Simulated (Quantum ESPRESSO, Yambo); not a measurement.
# Excitons of SnS2 (P-3m1) on ever denser meshes, part 3 of 4

Wanted: excitons and ε₂ of SnS2 (P-3m1), with cost.

Quantum ESPRESSO 7.5 and Yambo 5.3.0; PBE and many-body steps on it, plane waves. Known limits of the many-body steps: not at the basis limit; no spin-orbit coupling in some runs; coarse k mesh; bindings not settled in the k mesh.

So far. Step 7 (Excitons): The lowest state lies at 2.486 eV, 0.344 eV under the direct gap. Step 8 (Empty states on the mesh, 6×6×4 mesh, 64 bands): On this mesh the gap is 1.441 eV.

**10. k mesh (6×6×4)**

This step: Bethe-Salpeter equation on PBE with a scissors shift with spin-orbit coupling, plane waves, norm-conserving pseudopotentials.

The input, bse5.in:

```
optics
bss
bse
em1s
dipoles
rim_cut
RandQpts= 1000000
RandGvec= 1 RL
Chimod= "HARTREE"
BSKmod= "SEX"
BSEmod= "resonant"
BSSmod= "d"
BSENGexx= 20 Ry
BSENGBlk= 4 Ry
% BSEQptR
 1 | 1 |
%
% BSEBands
 29 | 36 |
%
% BEnRange
 0 | 5 | eV
%
% BDmRange
 0.1 | 0.1 | eV
%
BEnSteps= 101
% BLongDir
 1 | 0 | 0 |
%
% BndsRnXs
 9 | 64 |
%
NGsBlkXs= 4 Ry
% LongDrXs
 1 | 1 | 1 |
%
% KfnQP_E
 0.911 | 1.0 | 1.0 |
%
WRbsWF
FFTGvecs= 38 Ry
```

Started as:

```bash
OMP_NUM_THREADS=2 mpirun -n 8 yambo -F bse5.in -J bse5 -C bse5 > bse5.log
```

The log of the run:

```text
 Yambo, version 5.3.0

 [02] CORE Variables Setup
 =========================

  [... cell, symmetries and grids as in the set-up ...]

  [02.05] Energies & Occupations
  ==============================

  [X] === General ===
  [X] Electronic Temperature                        :  0.000000  0.000000 [eV K]
  [X] Bosonic    Temperature                        :  0.000000  0.000000 [eV K]
  [X] Finite Temperature mode                       : no
  [X] El. density                                   :  0.50124E+24 [cm-3]
  [X] Fermi Level                                   :  7.454673 [eV]

  [X] === Gaps and Widths ===
  [X] Conduction Band Min                           :  1.441389 [eV]
  [X] Valence Band Max                              :  0.000000 [eV]
  [X] Filled Bands                                  :   34
  [X] Empty Bands                                   :   35   64
  [X] Direct Gap                                    :  1.888531 [eV]
  [X] Direct Gap localized at k                     :  11
  [X] Indirect Gap                                  :  1.441389 [eV]
  [X] Indirect Gap between kpts                     :   1  11
  [X] Last valence band width                       :  1.434278 [eV]
  [X] 1st conduction band width                     :  1.685565 [eV]

 [03] Transferred momenta grid and indexing
 ==========================================

 [BZ sampling] Q-grid is User defined and/or read from the database

 IBZ Q-points                                      :  24
 BZ  Q-points                                      :  144

 K/Q-points units:
 rlu = crystal or reduced units; cc = cartesian coordinates; iku = interal k-units

 Q [ 1]         [rlu]:  0.000000  0.000000  0.000000
 Q [ 2]         [rlu]:  0.000000  0.000000  0.250000
[...]
X band range                                     :    9   64
  X e/h energy range                               : -1.000000 -1.000000 [eV]
  X Time ordering                                  : T
  X Hxc Kernel                                     : HARTREE
  X Drude frequency                                :  0.000000  0.000000
  X poles                                          :  100.0000 [o/o]
  RL vectors in the sum                            :  1809
  [r,Vnl] included                                 : yes
  Field direction                                  :  0.577350E-5  0.577350E-5  0.577350E-5
  BZ energy Double Grid                            : no
  BZ energy DbGd points                            : 0
  BZ Q point size factor                           : -1.000000
  X Optical Averaged directions                    : none

 [08] Bethe Salpeter Equation driver
 ===================================

  [08.01] Bethe Salpeter Equation @q1
  ===================================

   [08.01.01] Transition pre-analysis @q1
   ======================================

   [08.01.02] Transition Groups build-up @q1
   =========================================

   [BSK] Transition groups (total):   96
   [BSK] Size (resonant):  1728
   [BSK]         (total):  1728
   [BSK] N. of matrices :  1

   [08.01.03] Loading Dipoles @q1
   ==============================

   [08.01.04] Independent Particles properties @q1
   ===============================================

   ==========================================================

   [BSE] Exchange components :   699
   [BSE] Correlation components :    73   439

    [08.01.05.01] Screened interaction header I/O
    =============================================

    [08.01.05.02] Main kernel loop
    ==============================

    [08.01.05.03] Wave-Function Phases
    ==================================

    [BSE] WF phases found       :  51.73611 [o/o]

   [08.01.06] BSE solver(s) @q1
   ============================

   [SLK-Digonalization]  Pools        :  2
   [SLK-Digonalization]  BLACS grid   :  2  2

   [08.01.07] Diago Solver @q1
   ===========================

 [11] Game Over & Game summary
```

This step gave:

- transitions in the window: 1728
- direct gap of the transition levels: 2.800 eV
- lowest state: 2.430 eV
- first strong exciton (over a fiftieth of the strongest listed): 2.604 eV
- binding of the lowest state below the direct gap: 0.3696 eV
- Coulomb term of one mesh cell: 0.2479 eV

The binding is 1.5 times the screened Coulomb term of one mesh cell (0.25 eV), so it is not shown settled.

The lowest state lies at 2.430 eV, 0.370 eV under the direct gap.

The ε₂ has structure finer than the step of the table below, so its rows give means over 0.25 eV, whole bins alone (the curve runs from 0 to 5 eV). Peaks (eV: height): BSE 4.400: 14.5; no electron-hole interaction 4.700: 10.7.

Field along x; broadening 0.1 eV; transition window only. Limits: finite bands, cutoff and mesh; exciton not shown settled in the k mesh. Table of ε₂ by photon energy; means over each step:

```
photon energy (eV)     BSE  no electron-hole interaction
              0.25  0.0375                        0.0306
              0.50  0.0436                        0.0350
              0.75  0.0514                        0.0406
              1.00  0.0616                        0.0477
              1.25  0.0757                        0.0570
              1.50  0.0962                        0.0698
              1.75   0.128                        0.0886
              2.00   0.188                         0.119
              2.25   0.349                         0.178
              2.50    1.29                         0.366
              2.75    1.52                          1.35
              3.00    3.01                          1.07
              3.25    3.90                          2.44
              3.50    4.51                          3.61
              3.75    5.55                          4.10
              4.00    5.91                          4.28
              4.25    10.4                          4.59
              4.50    11.3                          6.05
              4.75    6.82                          10.1
```

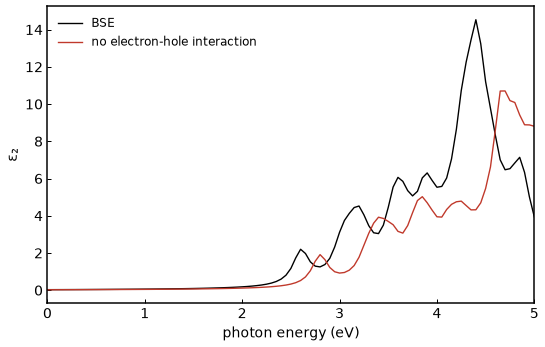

ε₂, plotted against photon energy.

The window of bands is narrower than in the first exciton run, so this row is not like for like with it.

**11. Empty states on the mesh, 9×9×6 mesh, 64 bands**

This step: Quantum ESPRESSO 7.5; DFT, PBE with spin-orbit coupling, plane waves, norm-conserving pseudopotentials.

The input, pw.in:

```
&control
  calculation = 'nscf'
  prefix = 'x'
  outdir = 'o'
  pseudo_dir = 'pseudo'
/
&system
  ibrav = 0
  nat = 3
  ntyp = 2
  ecutwfc = 84.0
  nbnd = 64
  force_symmorphic = .true.
  noncolin = .true.
  lspinorb = .true.
/
&electrons
  conv_thr = 1e-9
  electron_maxstep = 80
  diago_full_acc = .true.
  diago_thr_init = 5e-6
/
ATOMIC_SPECIES
  Sn 118.71 Sn.upf
  S 32.06 S.upf
CELL_PARAMETERS angstrom
  3.6455998776 0.0000000284 0.0000000000
  -1.8227999634 3.1571820918 0.0000000000
  0.0000000000 0.0000000000 5.8934000000
ATOMIC_POSITIONS crystal
  Sn 0.0000000000 0.0000000000 0.0000000000
  S 0.3333333333 0.6666666667 0.2527495610
  S 0.6666666667 0.3333333333 0.7472504390
K_POINTS automatic
  9 9 6 0 0 0
```

Started as:

```bash
OMP_NUM_THREADS=1 mpirun -n 16 pw.x -nk 4 -in pw.in > pw.out
```

The log of the run:

```text
[banner, memory and clock lines left out]
Program PWSCF v.7.5 starts

     Atomic positions and unit cell read from directory:
     o/x.save/

     Message from routine setup:
     using ibrav=0 with symmetry is DISCOURAGED, use correct ibrav instead

     bravais-lattice index     =            0
     lattice parameter (alat)  =       6.8892  a.u.
     unit-cell volume          =     457.7530 (a.u.)^3
     number of atoms/cell      =            3
     number of atomic types    =            2
     number of electrons       =        34.00
[...]
k = 0.0000 0.0000 0.1031 (  5883 PWs)   bands (ev):

  -121.3803-121.3803 -82.4341 -82.4341 -74.8732 -74.8732 -74.8673 -74.8673
[...]
k = 0.0000 0.0000 0.2062 (  5912 PWs)   bands (ev):

  -121.3803-121.3803 -82.4342 -82.4342 -74.8732 -74.8732 -74.8674 -74.8674
[...]
17.4408  17.4408  19.5464  19.5464  19.5610  19.5610  19.6130  19.6130
    20.2775  20.2775  20.5163  20.5163  20.5541  20.5541  23.3742  23.3744

          k = 0.0000 0.0000-0.3093 (  5936 PWs)   bands (ev):

     [... further k-points ...]

     highest occupied, lowest unoccupied level (ev):     7.4623    8.8110

     XML data file, pseudopotentials, collected wavefunctions
```

The job ended after 25 s (16 MPI ranks; peak memory 1 GiB).

This step gave:

```
gap                                                           : 1.349 eV
k of the valence top                                          : 0, 0.1111, 0
k of the conduction bottom                                    : 0, 0.4444, 0.3333
least direct gap                                              : 1.892 eV
k points computed                                             : 62
lowest point of the top converged band, above the valence top : 14.11 eV
```

On this mesh the gap is 1.349 eV.

**12. Conversion and set-up**

This step: Yambo 5.3.0; conversion and set-up on PBE with spin-orbit coupling, plane waves, norm-conserving pseudopotentials.

Started as:

```bash
(cd o/x.save; p2y > p2y.log; mv SAVE ../..); yambo > setup.log
```

The log of the run:

```text
 Yambo, version 5.3.0

 [02] CORE Variables Setup
 =========================

  [02.01] Unit cells
  ==================

  Cell kind             :  HCP
  Atoms in the cell     :  Sn  S
  number of Sn atoms    :  1
  number of S  atoms    :  2

  List of atomic masses
  Mass of Sn    :  118.7100
  Mass of S     :  32.06000

  List of atomic coordinates    : [cc]
  Sn1       :  0.000000  0.000000  0.000000  order 1
  S1       : -0.313360E-7   3.97747      2.81485     order 2
  S2       :  3.444593  1.988737  8.322062  order 3

[...]
Q [ 1]         [rlu]:  0.000000  0.000000  0.000000
 Q [ 2]         [rlu]:  0.000000  0.000000  0.166667
 Q [ 3]         [rlu]:  0.000000  0.000000  0.333333
[...]
Q [ 8]         [rlu]:  0.23822E-16  0.11111     -0.50000
 Q [ 9]         [rlu]:  0.47643E-16  0.22222       0.0000
 Q [10]         [rlu]:  0.47643E-16  0.22222      0.16667
     [... 38 further rows ...]
 Q [49]         [rlu]:  0.23822E-16  0.11111     -0.16667
 Q [50]         [rlu]:  0.23822E-16  0.11111     -0.33333

 Remaining 12 points informations can be written running with -fatlog

  [03.01] X indexes
  =================

   [03.01.01] Sigma indexes
   ========================

 [06] Game Over & Game summary
```

**13. k mesh (9×9×6)**

This step: Bethe-Salpeter equation on PBE with a scissors shift with spin-orbit coupling, plane waves, norm-conserving pseudopotentials.

bse7.in, as its differences from bse5.in of step 10:

```diff
@@ -18,3 +18,3 @@
 % BSEBands
- 29 | 36 |
+ 31 | 36 |
 %
```

Started as:

```bash
OMP_NUM_THREADS=2 mpirun -n 8 yambo -F bse7.in -J bse7 -C bse7 > bse7.log
```

The log of the run:

```text
 Yambo, version 5.3.0

 [02] CORE Variables Setup
 =========================

  [... cell, symmetries and grids as in the set-up ...]

  [02.05] Energies & Occupations
  ==============================

  [X] === General ===
  [X] Electronic Temperature                        :  0.000000  0.000000 [eV K]
  [X] Bosonic    Temperature                        :  0.000000  0.000000 [eV K]
  [X] Finite Temperature mode                       : no
  [X] El. density                                   :  0.50124E+24 [cm-3]
  [X] Fermi Level                                   :  7.462294 [eV]

  [X] === Gaps and Widths ===
  [X] Conduction Band Min                           :  1.348709 [eV]
  [X] Valence Band Max                              :  0.000000 [eV]
  [X] Filled Bands                                  :   34
  [X] Empty Bands                                   :   35   64
  [X] Direct Gap                                    :  1.892015 [eV]
  [X] Direct Gap localized at k                     :  19
  [X] Indirect Gap                                  :  1.348709 [eV]
  [X] Indirect Gap between kpts                     :   5  19
  [X] Last valence band width                       :  1.441899 [eV]
  [X] 1st conduction band width                     :  1.770624 [eV]

 [03] Transferred momenta grid and indexing
 ==========================================

 [BZ sampling] Q-grid is User defined and/or read from the database

 IBZ Q-points                                      :   62
 BZ  Q-points                                      :   486

 K/Q-points units:
 rlu = crystal or reduced units; cc = cartesian coordinates; iku = interal k-units

 Q [ 1]         [rlu]:  0.000000  0.000000  0.000000
 Q [ 2]         [rlu]:  0.000000  0.000000  0.166667
[...]
X band range                                     :    9   64
  X e/h energy range                               : -1.000000 -1.000000 [eV]
  X Time ordering                                  : T
  X Hxc Kernel                                     : HARTREE
  X Drude frequency                                :  0.000000  0.000000
  X poles                                          :  100.0000 [o/o]
  RL vectors in the sum                            :  1809
  [r,Vnl] included                                 : yes
  Field direction                                  :  0.577350E-5  0.577350E-5  0.577350E-5
  BZ energy Double Grid                            : no
  BZ energy DbGd points                            : 0
  BZ Q point size factor                           : -1.000000
  X Optical Averaged directions                    : none

 [08] Bethe Salpeter Equation driver
 ===================================

  [08.01] Bethe Salpeter Equation @q1
  ===================================

   [08.01.01] Transition pre-analysis @q1
   ======================================

   [08.01.02] Transition Groups build-up @q1
   =========================================

   [BSK] Transition groups (total):  248
   [BSK] Size (resonant):   3888
   [BSK]         (total):   3888
   [BSK] N. of matrices :  1

   [08.01.03] Loading Dipoles @q1
   ==============================

   [08.01.04] Independent Particles properties @q1
   ===============================================

   ==========================================================

   [BSE] Exchange components :   699
   [BSE] Correlation components :    73   439

    [08.01.05.01] Screened interaction header I/O
    =============================================

    [08.01.05.02] Main kernel loop
    ==============================

    [08.01.05.03] Wave-Function Phases
    ==================================

    [BSE] WF phases found       :  66.08423 [o/o]

   [08.01.06] BSE solver(s) @q1
   ============================

   [SLK-Digonalization]  Pools        :  2
   [SLK-Digonalization]  BLACS grid   :  2  2

   [08.01.07] Diago Solver @q1
   ===========================

 [11] Game Over & Game summary
```

This step gave:

| Property | Result |
| --- | --- |
| transitions in the window | 3888 |
| direct gap of the transition levels | 2.803 eV |
| lowest state | 2.495 eV |
| first strong exciton (over a fiftieth of the strongest listed) | 2.633 eV |
| binding of the lowest state below the direct gap | 0.3082 eV |
| Coulomb term of one mesh cell | 0.1725 eV |

The binding is 1.8 times the screened Coulomb term of one mesh cell (0.17 eV), so it is not shown settled.

The lowest state lies at 2.495 eV, 0.308 eV under the direct gap.

The ε₂ has structure finer than the step of the table below, so its rows give means over 0.5 eV, whole bins alone (the curve runs from 0 to 5 eV). Peaks (eV: height): BSE 3.55: 4.32, 4.20: 3.10; no electron-hole interaction 3.90: 4.30, 4.40: 3.42.

Field along x; broadening 0.1 eV; transition window only. Limits: finite bands, cutoff and mesh; exciton not shown settled in the k mesh. Table of ε₂ by photon energy; means over each step:

```
photon energy (eV)     BSE  no electron-hole interaction
               0.5  0.0217                        0.0181
               1.0  0.0321                        0.0257
               1.5  0.0533                        0.0398
               2.0   0.113                        0.0730
               2.5   0.690                         0.244
               3.0    2.51                          1.28
               3.5    3.80                          3.17
               4.0    2.85                          3.56
               4.5    1.38                          2.74
```

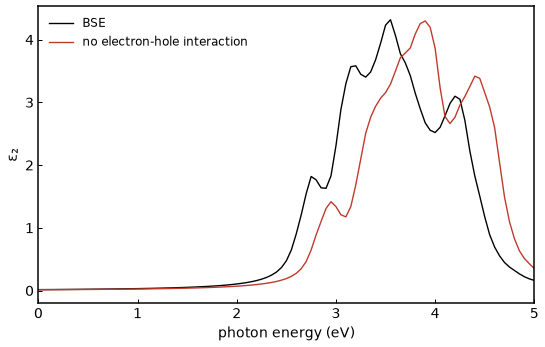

ε₂ against photon energy.

The window of bands is narrower than in the first exciton run, so this row is not like for like with it.

**14. Empty states on the mesh, 12×12×6 mesh, 64 bands**

This step: Quantum ESPRESSO 7.5; DFT, PBE with spin-orbit coupling, plane waves, norm-conserving pseudopotentials.

Changes to pw.in since step 11:

```diff
@@ -34,2 +34,2 @@
 K_POINTS automatic
-  9 9 6 0 0 0
+  12 12 6 0 0 0
```

Started as:

```bash
OMP_NUM_THREADS=1 mpirun -n 16 pw.x -nk 4 -in pw.in > pw.out
```

The log of the run:

```text
[banner, memory and clock lines left out]
Program PWSCF v.7.5 starts

     Atomic positions and unit cell read from directory:
     o/x.save/

     Message from routine setup:
     using ibrav=0 with symmetry is DISCOURAGED, use correct ibrav instead

     bravais-lattice index     =            0
     lattice parameter (alat)  =       6.8892  a.u.
     unit-cell volume          =     457.7530 (a.u.)^3
     number of atoms/cell      =            3
     number of atomic types    =            2
     number of electrons       =        34.00
[...]
3        S      tau(   3) = (   0.5000000   0.2886751   1.2079893  )

     number of k points=   100

     Number of k-points >= 100: set verbosity='high' to print them.

     Dense  grid:    47651 G-vectors     FFT dimensions: (  45,  45,  72)

     The potential is recalculated from file :
     o/x.save/charge-density

     Starting wfcs are   42 randomized atomic wfcs +   22 random wfcs

     Band Structure Calculation

     End of band structure calculation

     Number of k-points >= 100: set verbosity='high' to print the bands.

     highest occupied, lowest unoccupied level (ev):     7.4791    8.8410

     XML data file, pseudopotentials, collected wavefunctions
```

Run time: 40 s. Hardware: 16 MPI ranks; peak memory 1 GiB; 11 min of CPU time.

Numbers from this step:

* gap: 1.362 eV
* k of the valence top: 0.0833, 0.0833, 0
* k of the conduction bottom: 0, 0.4167, 0.3333
* least direct gap: 1.911 eV
* k points computed: 100
* lowest point of the top converged band, above the valence top: 14.10 eV

On this mesh the gap is 1.362 eV.

**15. Conversion and set-up**

This step: Yambo 5.3.0; conversion and set-up on PBE with spin-orbit coupling, plane waves, norm-conserving pseudopotentials.

Started as:

```bash
(cd o/x.save; p2y > p2y.log; mv SAVE ../..); yambo > setup.log
```

The log of the run:

```text
 Yambo, version 5.3.0

 [02] CORE Variables Setup
 =========================

  [02.01] Unit cells
  ==================

  Cell kind             :  HCP
  Atoms in the cell     :  Sn  S
  number of Sn atoms    :  1
  number of S  atoms    :  2

  List of atomic masses
  Mass of Sn    :  118.7100
  Mass of S     :  32.06000

  List of atomic coordinates    : [cc]
  Sn1       :  0.000000  0.000000  0.000000  order 1
  S1       : -0.313360E-7   3.97747      2.81485     order 2
  S2       :  3.444593  1.988737  8.322062  order 3

[...]
BZ  Q-points                                      :   864

 K/Q-points units:
 rlu = crystal or reduced units; cc = cartesian coordinates; iku = interal k-units

 Q [  1]        [rlu]:  0.000000  0.000000  0.000000
 Q [  2]        [rlu]:  0.000000  0.000000  0.166667
 Q [  3]        [rlu]:  0.000000  0.000000  0.333333
[...]
[... 38 further rows ...]
 Q [ 49]        [rlu]:  0.166667  0.166667  0.000000
 Q [ 50]        [rlu]:  0.166667  0.166667  0.166667

 Remaining 50 points informations can be written running with -fatlog

  [03.01] X indexes
  =================

   [03.01.01] Sigma indexes
   ========================

 [06] Game Over & Game summary
```

(Continued in part 4 of 4.)

[Paths, hosts, dates, memory and timing lines, banners, echoed tables and standing remarks are left out of the program output.]

[Logs are printed without paths, hosts, clocks, repeated set-up lines and the standing remarks that a program may print on its own settings, such as how far it seeks lower states.]

[Runs of the session that timed out or met a known fault of the program may be left out.]

[Hosts, paths, dates, database ids (printed as entryN), source tags and the programs' standing remarks are cut or masked in the printed files.]
